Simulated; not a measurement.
# ClFH4OSi2: a spread of methods and bases

Aim: run ClFH4OSi2 under a spread of inputs, and see what each costs and gives.

Program: an electronic-structure code, Gaussian basis. Level of theory: the settings change from run to run. These are calculated values, not measurements.

## Step 1: The relaxed structure

The geometry comes from an earlier relaxation with PBE0-D4 in a triple-zeta def2 set; it is a stationary point, not always the lowest conformer.

SMILES `F[SiH2]O[SiH2]Cl`, 9 atoms, charge 0, spin multiplicity 1.

Atoms are counted from 1 here; the program's logs count them from 0.

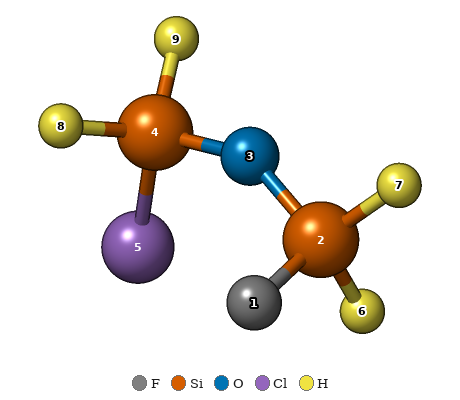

The geometry (fluorine grey, silicon orange, oxygen blue, chlorine purple, hydrogen yellow); atoms are numbered from 1 in the order of the file.

## Step 2: r2SCAN/aug-cc-pVDZ

This run has finite nuclei, D3(BJ) with three-body dispersion.

Input file in.yaml:

```yaml
crystal:
  periodic: [false, false, false]
  atoms:
    - {symbol: F, position_ang: [-1.949893, -0.092932, -1.427657]}
    - {symbol: Si, position_ang: [-0.674619, -0.965297, -1.042059]}
    - {symbol: O, position_ang: [-0.059854, -0.419236, 0.358930]}
    - {symbol: Si, position_ang: [0.646356, 0.792703, 1.180760]}
    - {symbol: Cl, position_ang: [1.763743, 1.943881, -0.094663]}
    - {symbol: H, position_ang: [0.312972, -0.818905, -2.130468]}
    - {symbol: H, position_ang: [-1.120909, -2.356005, -0.833046]}
    - {symbol: H, position_ang: [-0.384674, 1.660200, 1.784714]}
    - {symbol: H, position_ang: [1.555480, 0.209391, 2.186390]}
basis:
  gaussian: {orbitals: aug-cc-pVDZ, nuclear_model: gaussian}
hamiltonian: {xc: {name: r2SCAN}, dispersion: d3bjatm}
output: {forces: true}
```

Run with:

```bash
$ dft run in.yaml --threads 4 --pin off --events-out ev --progress --plain --max-ram 10444MiB
```

Log (excerpt; [...] marks lines left out):

```text
Functional definition: r2SCAN
  name "r2SCAN"
  cite "Furness, Kaplan, Ning, Perdew & Sun, J. Phys. Chem. Lett. 11, 8208 (2020) doi:10.1021/acs.jpclett.0c02405"
  cite "Furness, Kaplan, Ning, Perdew & Sun, J. Phys. Chem. Lett. 11, 9248 (2020) doi:10.1021/acs.jpclett.0c03077"
  parent r2scan
[...]
1598 factors; their error is unknown
[...]
mean field -33108.03059158 eV, -1216.6976828115 hartree, gradient 1.8e-5 eV, S^2 0.000000; 0 other end points of the search recorded, 0 dependent functions left out
[...]
reference -33108.03062284 eV, -1216.6976839602 hartree; 33, 33 occupied and 130, 130 virtual orbitals, 1598 factors
Total energy: -33108.09210316 eV, -1216.6999433203 hartree
Atom 0 at    -1.949893    -0.092932    -1.427657 Å, force    -1.329145     0.912883    -0.382292 eV/Å
Atom 1 at    -0.674619    -0.965297    -1.042059 Å, force     0.730894    -1.210679    -0.806410 eV/Å
Atom 2 at    -0.059854    -0.419236     0.358930 Å, force    -0.111142    -0.673161     0.597278 eV/Å
Atom 3 at     0.646356     0.792703     1.180760 Å, force     0.248763     0.673342     0.945599 eV/Å
Atom 4 at     1.763743     1.943881    -0.094663 Å, force     0.399645     0.409138    -0.444844 eV/Å
Atom 5 at     0.312972    -0.818905    -2.130468 Å, force     0.132092     0.021336    -0.150763 eV/Å
Atom 6 at    -1.120909    -2.356005    -0.833046 Å, force    -0.057551    -0.174441     0.045013 eV/Å
Atom 7 at    -0.384674     1.660200     1.784714 Å, force    -0.140601     0.124472     0.073650 eV/Å
Atom 8 at     1.555480     0.209391     2.186390 Å, force     0.127045    -0.082892     0.122769 eV/Å
Dipole moment:     0.070705    -0.231392     0.177099 e Å
```

It took 7.5 s on 4 threads of Arm Neoverse N1, shared host; peak memory 0.29 GiB.

Largest force 1.657 eV/Å, dipole 1.44 D.

## Step 3: wPBEh/def2-SVPD

Changes to in.yaml since step 2:

```diff
@@ -13,4 +13,3 @@
 basis:
-  gaussian: {orbitals: aug-cc-pVDZ, nuclear_model: gaussian}
-hamiltonian: {xc: {name: r2SCAN}, dispersion: d3bjatm}
-output: {forces: true}
+  gaussian: {orbitals: def2-SVPD}
+hamiltonian: {xc: {name: wPBEh}}
```

Same command.

Log (excerpt; [...] marks lines left out):

```text
Functional definition: wPBEh
  name "wPBEh"
  cite "Heyd, Scuseria & Ernzerhof, J. Chem. Phys. 118, 8207 (2003) doi:10.1063/1.1564060"
  cite "Krukau, Vydrov, Izmaylov & Scuseria, J. Chem. Phys. 125, 224106 (2006) doi:10.1063/1.2404663"
  cite "Heyd & Scuseria, J. Chem. Phys. 120, 7274 (2004) doi:10.1063/1.1668634"
  cite "Ernzerhof & Perdew, J. Chem. Phys. 109, 3313 (1998) doi:10.1063/1.476928"
  cite "Perdew, Burke & Ernzerhof, Phys. Rev. Lett. 77, 3865 (1996) doi:10.1103/PhysRevLett.77.3865"
  parent pbe
[...]
1402 factors; their error is unknown
163 factors; integrals over basis functions are off by at most 1.0e-6 eV
[...]
mean field -33086.22639093 eV, -1215.8963932169 hartree, gradient 7.4e-5 eV, S^2 0.000000; 0 other end points of the search recorded, 0 dependent functions left out
reference -33086.22644949 eV, -1215.8963953690 hartree; 33, 33 occupied and 120, 120 virtual orbitals, 1402 factors
Total energy: -33086.22644949 eV, -1215.8963953690 hartree
```

It took 3.4 s on 4 threads of Arm Neoverse N1, shared host; peak memory 0.36 GiB.

## Step 4: PBE0/aug-cc-pVDZ

Set apart from the defaults: coordinates scaled by 0.96.

Input file in.yaml:

```yaml
crystal:
  periodic: [false, false, false]
  atoms:
    - {symbol: F, position_ang: [-1.871897, -0.089214, -1.370551]}
    - {symbol: Si, position_ang: [-0.647634, -0.926685, -1.000377]}
    - {symbol: O, position_ang: [-0.057460, -0.402467, 0.344573]}
    - {symbol: Si, position_ang: [0.620502, 0.760995, 1.133529]}
    - {symbol: Cl, position_ang: [1.693193, 1.866126, -0.090876]}
    - {symbol: H, position_ang: [0.300453, -0.786149, -2.045250]}
    - {symbol: H, position_ang: [-1.076073, -2.261765, -0.799724]}
    - {symbol: H, position_ang: [-0.369287, 1.593792, 1.713325]}
    - {symbol: H, position_ang: [1.493261, 0.201015, 2.098934]}
basis:
  gaussian: {orbitals: aug-cc-pVDZ}
hamiltonian: {xc: {name: PBE0}}
output: {forces: true}
```

Same command.

Log (excerpt; [...] marks lines left out):

```text
Functional definition: PBE0
  name "PBE0"
  cite "Adamo & Barone, J. Chem. Phys. 110, 6158 (1999) doi:10.1063/1.478522"
  cite "Perdew, Burke & Ernzerhof, Phys. Rev. Lett. 77, 3865 (1996) doi:10.1103/PhysRevLett.77.3865"
  parent pbe
[...]
1586 factors; integrals over basis functions are off by at most 3.8e-4 eV
[...]
mean field -33095.91510119 eV, -1216.2524467516 hartree, gradient 2.6e-5 eV, S^2 0.000000; 0 other end points of the search recorded, 0 dependent functions left out
[...]
reference -33095.91516915 eV, -1216.2524492493 hartree; 33, 33 occupied and 130, 130 virtual orbitals, 1586 factors
Total energy: -33095.91516915 eV, -1216.2524492493 hartree
Atom 0 at    -1.871897    -0.089214    -1.370551 Å, force    -3.769870     2.572735    -1.136428 eV/Å
Atom 1 at    -0.647634    -0.926685    -1.000377 Å, force     1.412605    -2.800479    -1.780934 eV/Å
Atom 2 at    -0.057460    -0.402467     0.344573 Å, force    -0.292059    -1.802340     1.540666 eV/Å
Atom 3 at     0.620502     0.760995     1.133529 Å, force     0.654191     1.512073     2.252285 eV/Å
Atom 4 at     1.693193     1.866126    -0.090876 Å, force     1.521043     1.576961    -1.672893 eV/Å
Atom 5 at     0.300453    -0.786149    -2.045250 Å, force     1.057146     0.118203    -1.168642 eV/Å
Atom 6 at    -1.076073    -2.261765    -0.799724 Å, force    -0.452146    -1.501969     0.189002 eV/Å
Atom 7 at    -0.369287     1.593792     1.713325 Å, force    -1.083413     0.917583     0.675037 eV/Å
Atom 8 at     1.493261     0.201015     2.098934 Å, force     0.952503    -0.592767     1.101908 eV/Å
Dipole moment:     0.069297    -0.194632     0.151503 e Å
```

Wall time 5.5 s (4 threads of Arm Neoverse N1, shared host); peak memory 0.48 GiB.

Largest force 4.703 eV/Å, dipole 1.23 D.

## Step 5: PBE-QIDH/def2-mTZVPP

Set apart from the defaults: unrestricted orbitals, a point charge of 0.50 e beside it.

Input file in.yaml:

```yaml
crystal:
  periodic: [false, false, false]
  atoms:
    - {symbol: F, position_ang: [-1.949893, -0.092932, -1.427657]}
    - {symbol: Si, position_ang: [-0.674619, -0.965297, -1.042059]}
    - {symbol: O, position_ang: [-0.059854, -0.419236, 0.358930]}
    - {symbol: Si, position_ang: [0.646356, 0.792703, 1.180760]}
    - {symbol: Cl, position_ang: [1.763743, 1.943881, -0.094663]}
    - {symbol: H, position_ang: [0.312972, -0.818905, -2.130468]}
    - {symbol: H, position_ang: [-1.120909, -2.356005, -0.833046]}
    - {symbol: H, position_ang: [-0.384674, 1.660200, 1.784714]}
    - {symbol: H, position_ang: [1.555480, 0.209391, 2.186390]}
basis:
  gaussian: {orbitals: def2-mTZVPP, point_charges: [{charge: 0.50, position_ang: [5.671, -0.611, -0.049]}]}
magnetization: {spin_polarized: true, initial_magnetization: 0}
hamiltonian: {xc: {name: PBE-QIDH}}
output: {forces: true}
```

Same command.

Log (excerpt; [...] marks lines left out):

```text
Functional definition: PBE-QIDH
  name "PBE-QIDH"
  cite "Brémond, Sancho-García, Pérez-Jiménez & Adamo, J. Chem. Phys. 141, 031101 (2014) doi:10.1063/1.4890314"
  cite "Perdew, Burke & Ernzerhof, Phys. Rev. Lett. 77, 3865 (1996) doi:10.1103/PhysRevLett.77.3865"
[...]
1358 factors; integrals over basis functions are off by at most 1.2e-3 eV
[...]
mean field -33082.97812495 eV, -1215.7770216438 hartree, gradient 4.3e-6 eV, S^2 0.000000; 0 other end points of the search recorded, 0 dependent functions left out
17 core orbitals not correlated: weight in the atoms' cores, before any rotation towards them, 1.000 or more for the frozen orbitals, at most 0.000 for the correlated occupied ones
reference -33082.97813827 eV, -1215.7770221335 hartree; 16, 16 occupied and 116, 116 virtual orbitals, 1358 factors
second order -23.71737629 eV of doubles, -0.00000000 eV of singles
[...]
Total energy: -33090.88393037 eV, -1216.0675546343 hartree
Atom 0 at    -1.949893    -0.092932    -1.427657 Å, force     0.095606    -0.016647     0.035327 eV/Å
Atom 1 at    -0.674619    -0.965297    -1.042059 Å, force    -0.151435    -0.184253    -0.224749 eV/Å
Atom 2 at    -0.059854    -0.419236     0.358930 Å, force     0.192785     0.089478     0.127913 eV/Å
Atom 3 at     0.646356     0.792703     1.180760 Å, force    -0.459224    -0.138368     0.322016 eV/Å
Atom 4 at     1.763743     1.943881    -0.094663 Å, force     0.189371     0.071497    -0.126093 eV/Å
Atom 5 at     0.312972    -0.818905    -2.130468 Å, force    -0.101472    -0.014927     0.160536 eV/Å
Atom 6 at    -1.120909    -2.356005    -0.833046 Å, force     0.097621     0.201619    -0.030518 eV/Å
Atom 7 at    -0.384674     1.660200     1.784714 Å, force     0.211000    -0.111950    -0.098923 eV/Å
Atom 8 at     1.555480     0.209391     2.186390 Å, force    -0.062338     0.080067    -0.160695 eV/Å
Dipole moment:    -0.032336    -0.232461     0.187408 e Å
```

Wall time 20 s (4 threads of Arm Neoverse N1, shared host); peak memory 0.9 GiB.

Largest force 0.578 eV/Å, dipole 1.44 D, ⟨S²⟩ 0.000.

## Step 6: PBE-QIDH/cc-pVTZ-DK

Options: a point charge of 0.50 e beside it, relativity set to none.

Changes to in.yaml since step 5:

```diff
@@ -13,5 +13,3 @@
 basis:
-  gaussian: {orbitals: def2-mTZVPP, point_charges: [{charge: 0.50, position_ang: [5.671, -0.611, -0.049]}]}
-magnetization: {spin_polarized: true, initial_magnetization: 0}
-hamiltonian: {xc: {name: PBE-QIDH}}
-output: {forces: true}
+  gaussian: {orbitals: cc-pVTZ-DK, point_charges: [{charge: 0.50, position_ang: [6.485, 0.394, 0.384]}]}
+hamiltonian: {xc: {name: PBE-QIDH}, pseudopotentials: {relativity: none}}
```

Launched as before.

Log (excerpt; [...] marks lines left out):

```text
Functional definition: PBE-QIDH
  name "PBE-QIDH"
  cite "Brémond, Sancho-García, Pérez-Jiménez & Adamo, J. Chem. Phys. 141, 031101 (2014) doi:10.1063/1.4890314"
  cite "Perdew, Burke & Ernzerhof, Phys. Rev. Lett. 77, 3865 (1996) doi:10.1103/PhysRevLett.77.3865"
[...]
1277 factors; integrals over basis functions are off by at most 8.3e-4 eV
[...]
mean field -33065.18368097 eV, -1215.1230878891 hartree, gradient 3.6e-6 eV, S^2 0.000000; 0 other end points of the search recorded, 0 dependent functions left out
17 core orbitals not correlated: weight in the atoms' cores, before any rotation towards them, 1.000 or more for the frozen orbitals, at most 0.000 for the correlated occupied ones
reference -33065.18369480 eV, -1215.1230883975 hartree; 16, 16 occupied and 185, 185 virtual orbitals, 1277 factors
second order -27.72409564 eV of doubles, -0.00000000 eV of singles
WARN: the results are in doubt because the basis set is contracted for relativity, which is off
Total energy: -33074.42506001 eV, -1215.4627023050 hartree
In doubt: the basis set is contracted for relativity, which is off
```

Wall time 7.5 s (4 threads of Arm Neoverse N1, shared host); peak memory 0.53 GiB.

(Part 1 of 2 ends here.)
